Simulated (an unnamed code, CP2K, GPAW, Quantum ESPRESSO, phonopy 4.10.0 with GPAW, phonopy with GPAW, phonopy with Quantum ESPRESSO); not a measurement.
# N (P6_3/mmc): bases and programs for finite displacements, part 2 of 2

Wanted: supercells of N (P6_3/mmc) of one size, with several sources of forces.

Quantum ESPRESSO 7.5; DFT LDA, scalar-relativistic, plane waves, JTH PAW pseudopotentials (first level; the others are named where they enter).

So far. Step 7 (Displaced cells, GPAW LDA): The run ended with an error: “signal 9 (Killed)”. Step 8 (Displaced cells, GPAW LDA dzp): The largest force component is 0.072 eV/Å. The forces don't sum to zero: up to 0.017 eV/Å is left over, a ripple of the grid that the frequencies inherit.

### Step 9. From forces to phonons, GPAW LDA dzp (continued)

Level of this step: DFT LDA, scalar-relativistic, numerical atomic orbitals (dzp), GPAW PAW setups (phonopy 4.10.0 with GPAW).

No LO-TO term; unit eigenvectors of the mass-weighted matrix. Modes at Γ (negative means imaginary):

```tsv
mode	frequency (cm⁻¹)
1	-1142.0
2	-330.6
3	-330.6
4	0.0
5	0.0
6	0.0
```

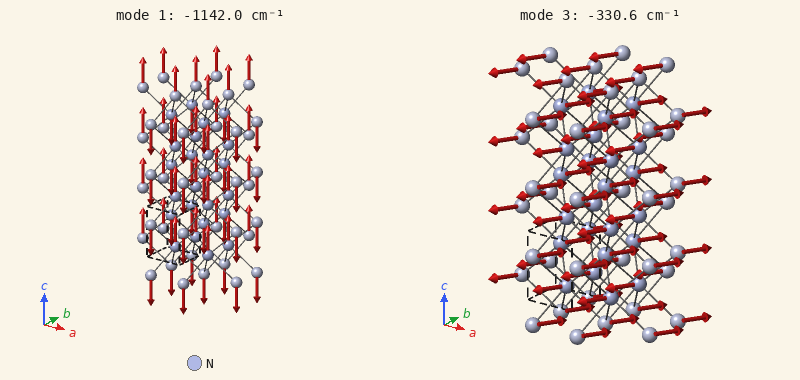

Displacement patterns of modes 1 and 3 at Γ; arrows are exaggerated. 2×2×3 cells are drawn. Some periodic images of atoms are drawn too.

Frequencies (cm⁻¹) at each irreducible wavevector; negative means imaginary. Frequencies by wavevector:

```tsv
q (fractions)	star	mode 1	mode 2	mode 3	mode 4	mode 5	mode 6
0 0 0	1	-1142	-330.6	-330.6	0	0	0
-0.5 0 0	3	-679.1	-630.3	-238.6	243.2	433.5	563.1
0 0 -0.5	1	-333.4	-333.4	-333.4	-333.4	718	718
-0.5 0 -0.5	3	-632.7	-632.7	-201.3	-201.3	532.6	532.6
```

Phonopy, no LO-TO term. Phonon branches along the path, in cm⁻¹:

```tsv
point	branch 1	branch 2	branch 3	branch 4	branch 5	branch 6
Γ	-1142	-331	-331	0	0	0
M	-679	-630	-239	243	434	563
K	-458	-458	-407	232	232	523
Γ	-1142	-331	-331	0	0	0
A	-333	-333	-333	-333	718	718
L	-633	-633	-201	-201	533	533
H	-684	-684	-123	-123	519	519
A	-333	-333	-333	-333	718	718
jump to L	-633	-633	-201	-201	533	533
M	-679	-630	-239	243	434	563
jump to H	-684	-684	-123	-123	519	519
K	-458	-458	-407	232	232	523
```

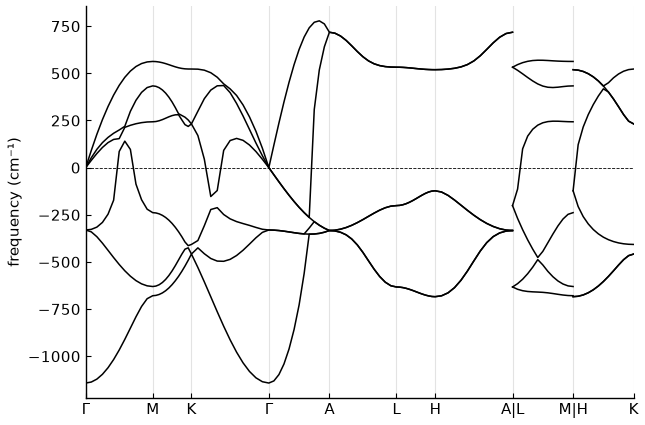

Phonon branches along the path.

The thermal lines of the log leave the imaginary modes out and are not taken as results.

The highest mode goes from 759 cm⁻¹ in the first level to 778 cm⁻¹ in the same cell.

### Step 10. Side by side: Quantum ESPRESSO LDA JTH PAW 50 (own cell) and GPAW LDA dzp

Modes are matched by rank at each shared wavevector, so modes of unlike symmetry can be paired where their order differs.

Worked out from the results:

| Item | Value |
| --- | --- |
| root-mean-square difference | 65.79 cm⁻¹ |
| largest difference | 127.7 cm⁻¹ |
| root-mean-square difference on the path | 70.4 cm⁻¹ |
| largest difference on the path | 267.5 cm⁻¹ |

The 12 of 21 modes that differ most. Frequencies side by side:

```tsv
q (reciprocal lattice)	mode	Quantum ESPRESSO LDA JTH PAW 50 (own cell) (cm⁻¹)	GPAW LDA dzp (cm⁻¹)
0 0 0	2	-448.4	-330.6
0 0 0	3	-448.4	-330.6
-0.5 0 0	3	-277.2	-238.6
-0.5 0 0	4	326.7	243.2
-0.5 0 0	6	595.1	563.1
0 0 -0.5	1	-267.8	-333.4
0 0 -0.5	2	-267.8	-333.4
0 0 -0.5	3	-267.8	-333.4
0 0 -0.5	4	-267.8	-333.4
0 0 -0.5	5	693.4	718
-0.5 0 -0.5	3	-73.58	-201.3
-0.5 0 -0.5	4	-73.58	-201.3
```

Lines: Quantum ESPRESSO LDA JTH PAW 50 (own cell). Phonon branches along the path, in cm⁻¹:

```tsv
point	branch 1	branch 2	branch 3	branch 4	branch 5	branch 6
Γ	-1153	-448	-448	0	0	0
M	-692	-610	-277	327	457	595
K	-479	-479	-372	310	310	575
Γ	-1153	-448	-448	0	0	0
A	-268	-268	-268	-268	693	693
L	-651	-651	-74	-74	552	552
H	-703	-703	125	125	543	543
A	-268	-268	-268	-268	693	693
L	-651	-651	-74	-74	552	552
M	-692	-610	-277	327	457	595
H	-703	-703	125	125	543	543
K	-479	-479	-372	310	310	575
```

The same for GPAW LDA dzp:

(Unchanged from step 9.)

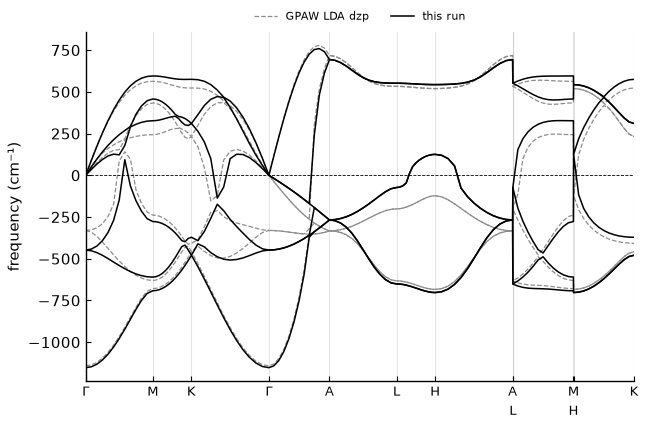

Phonon branches along the path; dashed: GPAW LDA dzp.

Differences on the mesh leave out the acoustic modes at Γ and count each listed wavevector once.

The largest difference on the solved modes is 127.7 cm⁻¹, 11 % of the first level's largest frequency in size, between 74i and 201i cm⁻¹ as paired by rank; along the path, away from Γ and branch by branch, the interpolated bands part by up to 268 cm⁻¹.

### Step 11. The ladder

Results are set side by side.

No LO-TO term in any row. Ladder, by row:

```tsv
level	volume (Å³/atom)	highest (cm⁻¹)	mean of the real modes (cm⁻¹)	deepest imaginary point, path included (cm⁻¹; 0: none)	zero-point energy (eV/cell)	supercell
Quantum ESPRESSO LDA JTH PAW 50 (own cell)	6.499	759	407.9	-1153	–	2x2x2
GPAW LDA dzp	6.499	778.5	396.2	-1142	–	2x2x2
```

The highest mode spans 759.0 to 778.5 cm⁻¹ over the rows.

### Step 12. Results

| Quantity | Value |
| --- | --- |
| space group after relaxation | P6_3/mmc |
| highest optical zone-centre mode (no LO-TO term) (first level) | -448.4 cm⁻¹ |
| lowest mode on the q mesh (acoustic ones at the zone centre apart) (first level) | -1153 cm⁻¹ |
| highest frequency, Quantum ESPRESSO LDA JTH PAW 50 (own cell) | 759 cm⁻¹ |
| highest frequency, GPAW LDA dzp | 778.5 cm⁻¹ |

In the first level's cell, GPAW LDA dzp misses Quantum ESPRESSO LDA JTH PAW 50 by 5.7 % of its largest frequency in size (root mean square). With Quantum ESPRESSO LDA, N is unstable, with a mode at 1153i cm⁻¹, and its spectrum reaches 759 cm⁻¹. Imaginary modes count as negative numbers here; near zero a small change of the force constants moves a frequency far, so these shares overstate differences in soft modes and another measure could rank the levels otherwise. The levels ran on unlike k meshes (8×8×8 and 9×9×8), which enters the differences in a metal. The forces of GPAW LDA dzp don't sum to zero, a ripple of the grid, which takes part in the differences above. Where modes are paired by rank, a crossing of modes can hide larger changes than these shares show. No phonons were obtained from CP2K LDA DZVP-MOLOPT-SR-GTH and GPAW LDA. These are harmonic frequencies at zero temperature: anharmonic shifts and linewidths and thermal expansion are left out. The functional closes or nearly closes the gap here, so the crystal was run with smearing as for a metal, whatever it is in nature. The unnamed code's run uses PAW files made for PBE under another functional. The q mesh stands for a supercell only 4.8 Å across, so branches between the solved wavevectors are rough. The structure comes from a database and need not be the phase that is stable at ambient conditions. The electrons are smeared by 0.1 eV in the forces, which acts like an electron temperature; in a metal or semimetal, modes can move by several per cent with it and with the k mesh.

Wall times in the study that this comes from, which may hold more runs than are used here (LDA, N), on shared hosts:

| program | run | atoms | k-mesh | cutoff | basis | supercell | hardware | wall time |
| --- | --- | --- | --- | --- | --- | --- | --- | --- |
| unnamed code | SCF | 2 | 9×9×8 | 420 eV | – | – | 4 threads of Arm Neoverse V2 | 0.76 s |

[Host names and launcher messages were left out of these logs when they were recorded.]

[Logs are printed without paths, hosts, clocks, repeated set-up lines and the standing remarks that a program may print on its own settings, such as how far it seeks lower states.]

[Hosts, paths, dates, database ids (printed as entryN), source tags and the programs' standing remarks are cut or masked in the printed files.]
